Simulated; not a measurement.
# BH3+ (doublet): trial inputs and their diagnosis

2 inputs are run for BH3+ (doublet) as typed; the log has to tell whether the result can be used and what must change.

Computed with an electronic-structure code, Gaussian basis. Level: the settings change from run to run.

16 further runs of the same task are left out: 2 for a known fault of the program, 4 that didn't finish, 10 set aside as unsound or not needed.

**1. The system**

The geometry is a PBE0/def2-TZVP stationary point (not a proven minimum).

4 atoms, charge 1, spin multiplicity 2.

Atoms are counted from 1 here; the program's logs count them from 0.

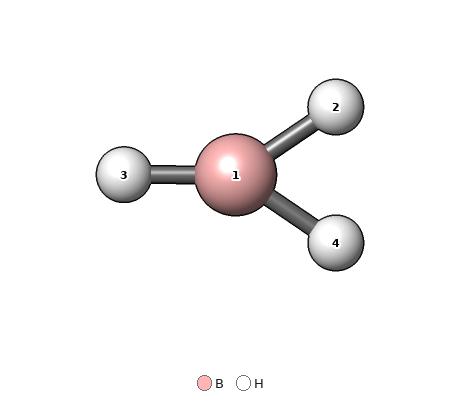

The structure; boron pink, hydrogen white; atoms are numbered from 1 in the order of the file.

**2. Input 1**

Input file in.yaml:

```yaml
crystal:
  periodic: [false, false, false]
  atoms:
    - {symbol: B, position_ang: [0.000000, 0.000000, 0.128764]}
    - {symbol: H, position_ang: [0.000000, 1.356396, -1.864389]}
    - {symbol: H, position_ang: [0.000000, 0.000000, 2.347676]}
    - {symbol: H, position_ang: [0.000000, -1.356396, -1.864389]}
basis:
  gaussian: {orbitals: def2-mTZVP}
total_charge: 1
magnetization: {spin_polarized: false, initial_magnetization: 1}
correlation: {method: mp2, electrons: outside_noble_gas}
```

The run is started by

```console
$ dft run in.yaml --threads 1 --pin off --events-out ev --progress --plain --max-ram 2393MiB
```

Log:

```text
Functional definition: HF
  name "HF"
  cite "Fock, Z. Phys. 61, 126 (1930) doi:10.1007/BF01340294"
  parent pbe
  exchange = exact_x
  correlation = 0
284 factors; integrals over basis functions are off by at most 2.8e-4 eV
mean field evaluation 1: about -696.5696 eV, gradient 5.0e0 eV
mean field evaluation 2: about -696.5697 eV, gradient 5.0e0 eV
mean field evaluation 4: about -697.0637 eV, gradient 1.1e0 eV
mean field evaluation 8: about -697.0931 eV, gradient 1.6e-3 eV
mean field evaluation 16: about -697.0931 eV, gradient 2.3e-4 eV
mean field evaluation 32: about -697.0931 eV, gradient 2.8e-2 eV
mean field evaluation 64: about -694.7448 eV, gradient 4.0e0 eV
mean field -697.72820160 eV, -25.6410384715 hartree, gradient 2.4e-6 eV, S^2 0.750000; 8 other end points of the search recorded, 0 dependent functions left out
mean field evaluation 96: about -700.7410 eV, gradient 6.0e-5 eV
unrestricted determinant -700.74098731 eV, -25.7517563043 hartree, S^2 1.8488
1 core orbitals not correlated: weight in the atoms' cores, before any rotation towards them, 1.000 or more for the frozen orbitals, at most 0.000 for the correlated occupied ones
reference -697.72820160 eV, -25.6410384715 hartree; 3, 2 occupied and 24, 25 virtual orbitals, 284 factors
second order -2.50946513 eV of doubles, -0.01077019 eV of singles
WARN: the method's energy lies above the unrestricted determinant's, so it is not that of the lowest state
Total energy: -700.24843692 eV, -25.7336554113 hartree
```

Wall time 0.21 s (1 thread of Intel Xeon Platinum 8488C, shared host).

**Diagnosis.** The run converged, which proves nothing about the input. The coordinates are scaled by the bohr-ångström factor. The shortest distance is 2.22 Å, against 1.17 Å in the geometry of step 1. Its energy belongs to another geometry. To mend it, restore the coordinates in ångström.

**3. Input 2**

Input file in.yaml:

```yaml
crystal:
  periodic: [false, false, false]
  atoms:
    - {symbol: B, position_ang: [0.000000, 0.000000, 0.068140]}
    - {symbol: H, position_ang: [0.000000, 0.717784, -0.986606]}
    - {symbol: H, position_ang: [0.000000, 0.000000, 1.242354]}
    - {symbol: H, position_ang: [0.000000, -0.717784, -0.986606]}
basis:
  gaussian: {orbitals: cc-pVDZ}
total_charge: 1
magnetization: {spin_polarized: false, initial_magnetization: 1}
correlation: {active_space: {ras: {orbitals: [2, 1, 25], electrons: 6, max_holes: 2, max_particles: 2}, fixed_orbitals: true}}
```

Launched as before.

Log:

```text
Functional definition: HF
  name "HF"
  cite "Fock, Z. Phys. 61, 126 (1930) doi:10.1007/BF01340294"
  parent pbe
  exchange = exact_x
  correlation = 0
262 factors; integrals over basis functions are off by at most 1.1e-3 eV
mean field evaluation 1: about -706.4297 eV, gradient 8.8e0 eV
mean field evaluation 2: about -706.4295 eV, gradient 8.8e0 eV
mean field evaluation 4: about -706.8311 eV, gradient 2.7e-1 eV
mean field evaluation 8: about -706.8315 eV, gradient 1.3e-5 eV
mean field -706.83154920 eV, -25.9755803255 hartree, gradient 9.2e-7 eV, S^2 0.750000; 0 other end points of the search recorded, 0 dependent functions left out
reference -706.83154920 eV, -25.9755803255 hartree; 4, 3 occupied and 25, 26 virtual orbitals, 262 factors
Error: 6 electrons in 28 orbitals form no window around the highest filled level of the reference
```

Run time: 0.09 s. Hardware: 1 thread of Intel Xeon Platinum 8488C, shared host.

What is wrong: The run stopped with an error. The electron count of the restricted space is wrong. Fix: count the correlated electrons again.

**4. How the runs ended**

```tsv
input	level	ended	cause	time
1	MP2 on ROHF/def2-mTZVP	converged	the coordinates are scaled by the bohr-ångström factor	0.21 s
2	CISD/cc-pVDZ	stopped by an error	the electron count of the restricted space is wrong	0.09 s
```

1 converged, 1 stopped by an error. The input that converges on a wrong geometry or spin is the dangerous one: no error points at it, so geometry and ⟨S²⟩ have to be checked.
